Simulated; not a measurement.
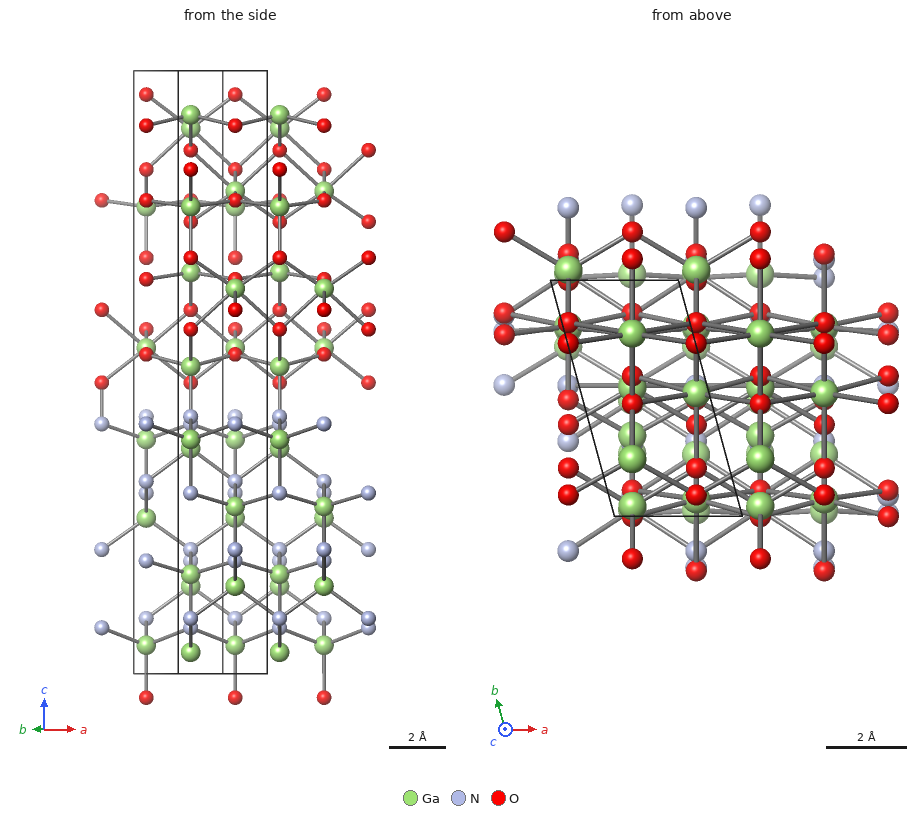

A ball-and-stick picture of a periodic stack of two materials, seen from the side and from above; the box is the simulation cell in a reduced setting, and 2×1 cells are drawn in the plane (a layer on the cell's face shows at both ends).

Describe the two parts of the stack.

Answer. GaN (1 0 1) (P6_3mc, 16 atoms) and Ga2O3 (0 0 1) (C2/m, 20 atoms).

Give the in-plane cell and the period of the stack.

Answer. The in-plane vectors are 3.22 and 6.15 Å long, those of GaN, to which Ga2O3 is strained; the stack repeats after 21.8 Å.

The atoms and the stacking vector were relaxed with DFT PBE, scalar-relativistic, plane waves, PAW, the in-plane cell held. The two parents, named as they started, are listed structures, not always the stable forms, and thin layers can change their stacking on relaxation.

Timing: the PBE cell relaxation behind this (36 atoms in its input) needed 28 min of wall time on 8 threads of Arm Neoverse N1, with a peak memory of 4 GiB. The host was shared, so the time is rough. The program was a development build.
